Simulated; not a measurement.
# AlCuCl4 (P-42c): V_Cu, q = 0, part 2 of 2

One charge state (0) of a vacancy in AlCuCl4 (P-42c), run in a cell of 48 host atoms with 1 Cu taken out.

Plane-wave PAW DFT, PBEsol and LDA; relaxation and single points of a defect supercell.

So far: The starting structure; Relaxing the atoms, PBEsol.

### 2. Relaxing the atoms, PBEsol (continued)

Level of this step: plane-wave PAW DFT, PBEsol; relaxation of all atoms of a defect supercell.

Step by step:

```tsv
step	energy less that of the first step (eV)	largest force component (eV/Å)
1	0.0000	2.3584
2	-1.2143	0.9932
3	-1.4268	0.1955
4	-1.4800	0.0175
5	-1.4800	0.0175
```

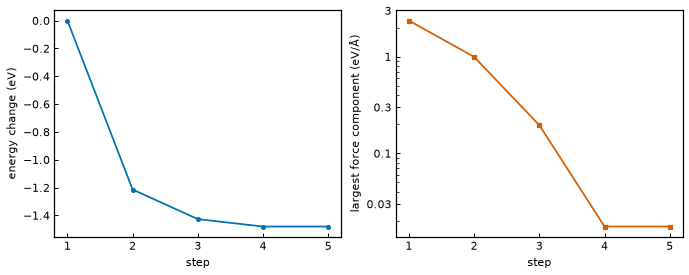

Energy and largest force along the relaxation.

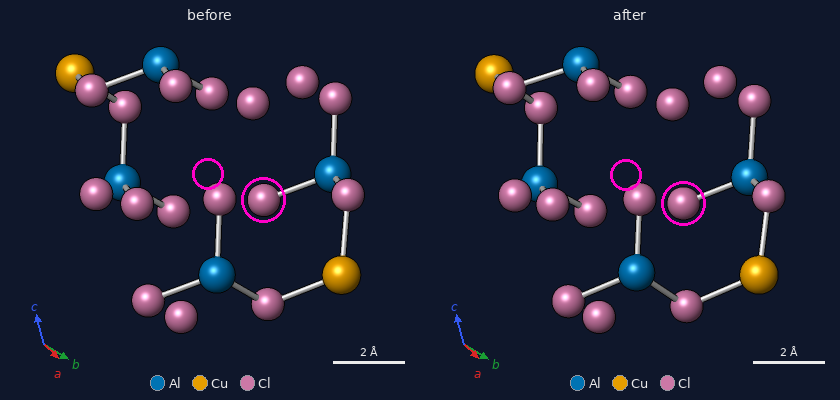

Before and after: the atoms that start within 5 Å of the centre. Cl29, which moves most, is ringed if it is among them. A ring with no atom in it marks the empty centre. Bonds to atoms that aren't drawn are left out.

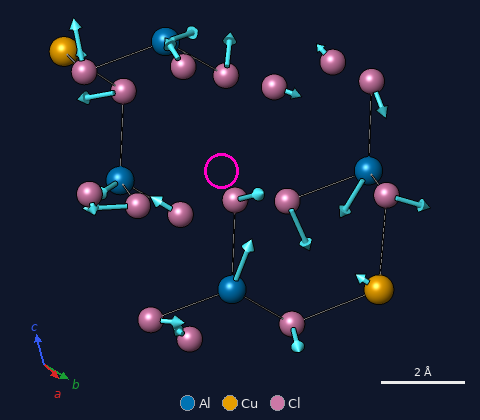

Displacements in the relaxation from the typed sites near the centre, exaggerated, the mean shift taken out; the longest in the cell stands for 0.10 Å. A ring marks the centre wherever it is empty. Bonds to atoms that aren't drawn are left out.

The atoms that moved most (Å, from the sites as typed, ahead of the random displacement, the mean shift of all atoms taken out):

```tsv
atom	dx	dy	dz	length
Cl29	0.011	-0.082	0.059	0.102
Cl33	-0.018	0.082	0.051	0.098
Al6	0.031	0.092	-0.009	0.098
Al5	-0.038	-0.090	-0.004	0.097
Al2	0.086	-0.039	0.008	0.095
Al4	-0.085	0.042	0.008	0.095
Cl45	-0.072	0.001	-0.056	0.091
Cl21	-0.061	0.032	0.055	0.088
```

The largest force component ends at 0.0175 eV/Å, within the tolerance of 0.03 eV/Å. The energy fell by 1.48 eV, counted from the randomly displaced start.

The atoms nearest to the centre after the run:

```tsv
atom	distance (Å)
Cl25	2.360
Cl45	2.363
Cl33	2.380
Cl29	2.383
Al4	3.627
Al2	3.628
Al5	3.638
Al6	3.639
```

### 3. Levels and charges at this geometry

This run also reports how far each state near the gap is spread, and the spin density at the nuclei.

q0_M1.point/input.yaml reads:

```yaml
crystal:
  checkpoint: "../q0_M1.relax.run"
  host: checkpoint
basis:
  ecutwfc: 420
  xc_grid: 2
hamiltonian:
  xc: pbesol
kpoints:
  mp_grid: { grid: [1, 1, 1] }
magnetization:
  spin_polarized: true
  initial_magnetization: 1
  spin_locking: { lock_magnetization: hard }
scf:
  occupations: { method: fermi_dirac, width: 0.01 }
  max_iter: 100
output:
  forces: true
  eigenvalues: true
  charged_corrections:
    epsilon: [3.12, 3.12, 3.28]
    static_epsilon: [4.27, 4.27, 5.45]
    defect_position: [0.25, 0.75, 0.5]
  eigenstates: { localisation: true }
  populations: true
  efg: {}
checkpoint:
  read: "../q0_M1.relax.run"
  write: "../q0_M1.point.run"
  compress: false
  write_wavefunctions: false
  write_every: 100000
```

Launch:

```sh
$ dft run input.yaml --threads 4 --pin off --max-ram 6594MiB --backend cpu --events-out ev --progress --plain --runs-dir out
```

Numbers of over 12 decimals in the logs are rounded to 6 here.

Log:

```text
[...]
crystal.checkpoint: the structure is that of <dir>, a `relax` run, at its step 5: its result, under pbesol at a charge of 0 e; 47 atoms read, 0 with a starting moment; crystal.structure_sha256 for this input is
[...]
Crystal: 47 atoms, lattice volume = 1158.261 Å³
Basis set: ecut = 420 eV, 22517 PW (Γ), exchange–correlation on 180×180×180 points (8 copies of the dense FFT grid, shifted against one another)
Bands: 238, of which v1, the nominal top of the filled ones, is band 191 counted from 1 (190 counted from 0)
Symmetry: 1 space group operations
[...]
k-points: 1
[...]
Starting moments: Σ|m| = 1 μB on 47 of 47 sites; this step starts from the density that it was given
[...]
SCF iter   9: F=-84318.059447 eV  HF=-84318.059447 eV  |F-HF|=1.28e-9  |Δ(HF+E_count)|=  8.73e-11  Δρ=4.49e-7 (↑1.05e-7 ↓4.49e-7)  dr2=2.17e-9  dr2_m=5.80e-10  M=1.000 μB ∫|m|=1.081 μB  ethr=3.02e-12  ⟨swp⟩=2.0  Hψ=865  notcnv=0
SCF 1 converged in 9 iterations: F = -84318.059447 eV  dr2 = 2.17e-9
[...]
SCF converged after 9 iterations
Stability checked in part: among states of this total moment the steps that led to this state did not find it unstable. No probe was made; neither looks for a lower state of another moment (fixed_total_moment; see scf.lower_state_search)
Magnetization: 1.0000 μB (191.0000 up, 190.0000 down)
Absolute magnetization: 1.0663 μB (∫|ρ↑−ρ↓|, with the PAW one-centre terms)
[...]
Per-site moments (μB) at R_I (Å): [(-0.000304051, 0.890069), (-0.000201039, 0.862761), (-0.000307792, 0.889837), [... 44 left out ...]
Free energy (F): -84318.059447 eV
[...]
Internal energy: -84318.058822 eV  (E = F + TS)
E sigma→0 (E₀):  -84318.059134 eV
Entropy (-TS):   -0.000625 eV (-0.013 meV/atom)
Fermi energy:    2.917133 (↑ 4.379861, ↓ 2.917131) eV
[...]
--- Forces (eV/Å), atoms counted from 1 ---
  atom   1  Al    -0.00796417    -0.00552961    -0.00459324
  atom   2  Al     0.01600465     0.01755678    -0.00391454
  [... 1 atom left out ...]
  atom   4  Al    -0.01027008    -0.01745625    -0.00020386
  atom   5  Al     0.01428026    -0.00083267     0.00350985
  atom   6  Al    -0.01599881     0.00100413    -0.00076000
  [... 11 atoms left out ...]
  atom  18  Cl     0.00219348     0.00415362     0.00168416
  [... 6 atoms left out ...]
  atom  25  Cl    -0.00083891    -0.00189623    -0.00147234
  [... 3 atoms left out ...]
  atom  29  Cl    -0.00739374     0.00163583    -0.00378424
  [... 3 atoms left out ...]
  atom  33  Cl     0.00510019    -0.00381625    -0.00055735
  [... 6 atoms left out ...]
  atom  40  Cl    -0.00498645    -0.00144718     0.00209527
  [... 4 atoms left out ...]
  atom  45  Cl     0.00687153    -0.00564785    -0.00053705
  [... 2 atoms left out ...]
  max |Σ_I F_I| component: 2.22e-6 eV/Å
--- PAW observables at the nuclei: V_zz in 10²¹ V/m², potentials from the cell's mean, atoms counted from 1 ---
  [... 2 lines on atoms farther from the defect left out ...]
  atom   2  Al V_zz =    -1.828846   η = 0.0502   by run symmetry: allowed
            electrostatic potential = -1223.388702 V   contact ρ = 10040.226539 e/Å³   contact ρ_s (e/Å³): all electrons -0.009554, valence -0.009648
  [... 2 lines on atoms farther from the defect left out ...]
  atom   4  Al V_zz =    -1.829317   η = 0.0637   by run symmetry: allowed
[...]
atom   5  Al V_zz =    -1.827180   η = 0.0689   by run symmetry: allowed
[...]
atom   6  Al V_zz =    -1.831373   η = 0.0719   by run symmetry: allowed
[...]
atom  18  Cl V_zz =   -11.628276   η = 0.9967   by run symmetry: allowed
[...]
atom  25  Cl V_zz =   +13.576845   η = 0.0533   by run symmetry: allowed
[...]
atom  29  Cl V_zz =   +13.562612   η = 0.0541   by run symmetry: allowed
[...]
atom  33  Cl V_zz =   +13.576718   η = 0.0552   by run symmetry: allowed
[...]
atom  40  Cl V_zz =   -11.649548   η = 0.9879   by run symmetry: allowed
[...]
atom  45  Cl V_zz =   +13.594890   η = 0.0528   by run symmetry: allowed
[...]
--- Band table (eV) ---
[...]
--- Löwdin populations: 47 sites ---
  site symbol       q [e]    m [muB]
     0     Al      2.1384    -0.0017
     1     Al      2.1387    -0.0013
  [... 1 atom left out ...]
     3     Al      2.1382    -0.0013
     4     Al      2.1379    -0.0013
     5     Al      2.1388    -0.0013
  [... 11 atoms left out ...]
    17     Cl      7.2887     0.0109
  [... 6 atoms left out ...]
    24     Cl      7.3011     0.0024
  [... 3 atoms left out ...]
    28     Cl      7.3013     0.0025
  [... 3 atoms left out ...]
    32     Cl      7.3010     0.0024
  [... 6 atoms left out ...]
    39     Cl      7.2881     0.0110
  [... 4 atoms left out ...]
    44     Cl      7.3012     0.0025
  [... 2 atoms left out ...]
  spilling = 0.007097 (of n_electrons = 381.000000)
```

Run time: 23 s. Hardware: 4 threads of Arm Neoverse V2, shared host; peak memory 2.1 GiB.

States next to the filling edge at the first k-point, on the run's own zero (eigenstates.tsv). The participation number counts the atoms that a state is spread over, of 47; bands count from 0.

```tsv
spin	band	energy (eV)	occupation	participation	largest share on	share
down	184	2.804	1.00	6.9	Cu12	0.31
down	185	2.832	1.00	5.3	Cu9	0.37
down	186	2.832	1.00	10.0	Cu12	0.19
down	187	2.835	1.00	9.8	Cu12	0.19
down	188	2.842	1.00	3.3	Cu12	0.54
down	189	2.860	1.00	6.4	Cu10	0.23
down	190	2.971	0.01	12.2	Cu12	0.14
down	191	5.983	0.00	42.6	Cu9	0.04
down	192	7.164	0.00	22.7	Cu14	0.11
down	193	7.332	0.00	26.3	Cu15	0.07
down	194	7.434	0.00	33.6	Al7	0.06
up	185	2.709	1.00	8.0	Cu12	0.26
up	186	2.736	1.00	8.7	Cu9	0.23
up	187	2.740	1.00	8.7	Cu9	0.22
up	188	2.767	1.00	10.7	Cu9	0.14
up	189	2.770	1.00	10.5	Cu9	0.14
up	190	2.776	1.00	11.7	Cu9	0.17
up	191	5.977	0.00	42.6	Cu9	0.04
up	192	7.152	0.00	22.7	Cu14	0.11
up	193	7.321	0.00	26.1	Cu15	0.07
up	194	7.430	0.00	34.1	Al7	0.06
up	195	7.437	0.00	38.8	Al3	0.05
```

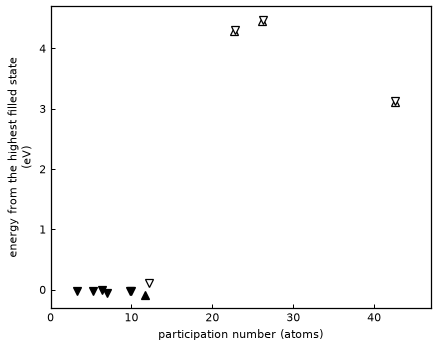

States next to the filling edge at the first k-point: energy against spread. Filled marks are occupied, open marks empty; triangles up and down are the spins.

Under PBEsol at the zone centre alone, the highest filled state is spin down, spread over 6 of 47 atoms, and the lowest empty one, 0.11 eV above it, is spin down, spread over 12 of 47 atoms.

Löwdin populations of the atoms near the centre, and their excess over far atoms of the same element, which can also hold differences between inequivalent host sites (the log counts sites from 0):

```tsv
atom	distance from the centre (Å)	electrons	excess
Cl25	2.36	7.301	0.020
Cl45	2.36	7.301	0.020
Cl33	2.38	7.301	0.020
Cl29	2.38	7.301	0.021
Al4	3.63	2.138	0.000
Al2	3.63	2.139	0.001
Al5	3.64	2.138	0.000
Al6	3.64	2.139	0.001
```

The largest moments in the atoms' spheres: Cu12 0.14, Cu13 0.11, Cu15 0.11, Cu11 0.11, Cu10 0.11, Cu14 0.09 μB.

Contact couplings A = (2/3) μ0 ge μB gN μN ρs / (2S h), for each element's most abundant magnetic isotope:

```tsv
atom	isotope	distance from the centre (Å)	contact spin density (e/Å³)	A (MHz)
Cu12	63Cu	7.32	-0.190	-33.3
Cu15	63Cu	5.41	-0.147	-25.9
Cu13	63Cu	5.41	-0.147	-25.8
Cu10	63Cu	4.91	-0.146	-25.7
Cu11	63Cu	4.91	-0.145	-25.5
Cu14	63Cu	7.65	-0.118	-20.8
Cu9	63Cu	7.31	-0.102	-18.0
Al3	27Al	6.51	-0.0124	-2.1
Al8	27Al	6.51	-0.0123	-2.1
Al1	27Al	6.51	-0.0123	-2.1
```

### 4. Single point on the relaxed structure, LDA

LDA on the same structure is run to see how far the result rests on the functional, though not on the errors that semilocal functionals share.

q0_M1.lda/input.yaml, as its differences from q0_M1.point/input.yaml of step 3:

```diff
@@ -7,3 +7,3 @@
 hamiltonian:
-  xc: pbesol
+  xc: lda
 kpoints:
@@ -24,8 +24,4 @@
     defect_position: [0.25, 0.75, 0.5]
-  eigenstates: { localisation: true }
-  populations: true
-  efg: {}
 checkpoint:
-  read: "../q0_M1.relax.run"
-  write: "../q0_M1.point.run"
+  write: "../q0_M1.lda.run"
   compress: false
```

Log:

```text
[...]
Crystal: 47 atoms, lattice volume = 1158.261 Å³
Basis set: ecut = 420 eV, 22517 PW (Γ), exchange–correlation on 180×180×180 points (8 copies of the dense FFT grid, shifted against one another)
Bands: 238, of which v1, the nominal top of the filled ones, is band 191 counted from 1 (190 counted from 0)
Symmetry: 1 space group operations
[...]
k-points: 1
[...]
Starting moments: Σ|m| = 1 μB on 47 of 47 sites
[...]
SCF iter   1: F=—  HF=-83493.259583 eV  |F-HF|=—  |Δ(HF+E_count)|=         —  Δρ=4.95e-2 (↑4.79e-2 ↓4.95e-2)  dr2=1.23e2  dr2_m=7.73e-2  M=1.000 μB ∫|m|=1.037 μB  β_m=0.30  ethr=3.10e-3  ⟨swp⟩=7.5  Hψ=2138  notcnv=0  defer=43
[...]
Entropy (-TS):   -0.000596 eV (-0.013 meV/atom)
Fermi energy:    2.630044 (↑ 4.073386, ↓ 2.630001) eV
[...]
--- Forces (eV/Å), atoms counted from 1 ---
  atom   1  Al    -0.00627865    -0.00519150    -0.00500523
  atom   2  Al     0.02359659     0.01202701     0.00177138
  [... 1 atom left out ...]
  atom   4  Al    -0.01788750    -0.01190032     0.00508144
  atom   5  Al     0.00858935    -0.00887778    -0.00200542
  atom   6  Al    -0.01039713     0.00861245    -0.00611849
  [... 11 atoms left out ...]
  atom  18  Cl    -0.02910693    -0.15182414     0.02847185
  [... 6 atoms left out ...]
  atom  25  Cl    -0.07356552     0.09089585    -0.07398243
  [... 3 atoms left out ...]
  atom  29  Cl     0.08552089     0.07418853     0.06828544
  [... 3 atoms left out ...]
  atom  33  Cl    -0.08777870    -0.07626163     0.07187002
  [... 6 atoms left out ...]
  atom  40  Cl     0.15154157    -0.03158577    -0.02484330
  [... 4 atoms left out ...]
  atom  45  Cl     0.07925433    -0.09755821    -0.07327308
  [... 2 atoms left out ...]
  max |Σ_I F_I| component: 6.35e-6 eV/Å
--- Band table (eV) ---
[...]
[key lines of the parts left out:]
SCF converged after 33 iterations
Magnetization: 1.0000 μB (191.0000 up, 190.0000 down)
Free energy (F): -83456.909559 eV
```

Run time: 37 s. Hardware: 4 threads; peak memory 1.9 GiB; 2.4 min of CPU time.

Under LDA at the zone centre alone the largest force component on this structure is 0.16 eV/Å, so it isn't at rest in these settings. Filled and empty levels lie 0.12 eV apart, against 0.11 eV under PBEsol at the same k-points.

The largest moments in the atoms' spheres: Cu12 0.14, Cu13 0.11, Cu15 0.11, Cu11 0.11, Cu10 0.11, Cu14 0.08 μB.

From the caveats of place-levels on the PBEsol run of this state at the zone centre alone, each cut to its opening words:

- charge 0 (1 μB): its only k-point is the zone centre, where a defect's energies can be off by tenths of an eV or more
- charge 0 (1 μB): its alignment with the host at atomic sites is doubtful: the mean over the far sites moves by +0.0832 eV from their farther parts to their nearer, more than [...]
- charge 0 (1 μB): its displacements don't fall off away from the defect: farther atoms stand 0.027 Å off the host's places
- charge 0 (1 μB): flagged: stability check not made

### 5. What came out

```json
{
  "charge": "0",
  "total moment": "1.00 μB, locked in the input",
  "energy gained in the first finished relaxation of this state as set up": "1.48 eV, from the randomly displaced start",
  "largest displacement from the ideal sites (PBEsol)": "0.10 Å",
  "atoms nearest to the centre (PBEsol)": "Cl 2.36, Cl 2.36, Cl 2.38, Cl 2.38, Al 3.63, Al 3.63, Al 3.64, Al 3.64 Å",
  "highest filled state at the first k-point": "spin down, spread over 6 of 47 atoms",
  "lowest empty state at the first k-point": "0.11 eV above it, spin down, spread over 12 of 47 atoms",
  "largest moment in an atom's sphere": "0.14 μB on Cu12"
}
```

What this shows: At charge 0 the cell relaxes by 1.48 eV from its start (a figure that depends in part on that start) in its first finished relaxation; after the last one (PBEsol) atoms stand up to 0.10 Å from the ideal sites; at the first k-point the highest filled state is spread over 6 of 47 atoms and the lowest empty one lies 0.11 eV above it. place-levels (PBEsol) holds charge 0 at 1 μB, and puts (+1/0) at 0.00 eV (with band filling) and (0/−1) at 0.16 eV above the valence top, with a gap of 2.59 eV. The energy fell by 1.480 eV from the randomly displaced start; against the sites as typed, Cl29 ends farthest off, by 0.10 Å, once the mean shift is taken out. Under PBEsol the spin or a carrier reads as spread out; as far as it is, those hyperfine couplings shrink as the cell grows and aren't those of a centre alone. Keep in mind: sampling at the zone centre alone can move energies of charged and open-shell states by tenths of an eV or more in cells of this size; PBEsol makes the gap too small and tends to spread out bound carriers.

[Logs are printed without paths, hosts, clocks, repeated set-up lines and the standing remarks that a program may print on its own settings, such as how far it seeks lower states.]

[Hosts, paths, dates, database ids (printed as entryN), source tags and the programs' standing remarks are cut or masked in the printed files.]

[A defect's name tells the site on which it was built; relaxed atoms can leave that site.]

[For some hosts the program warned that the k-mesh of the response run may be too coarse for force constants and the static dielectric constant; such warnings are not shown here.]
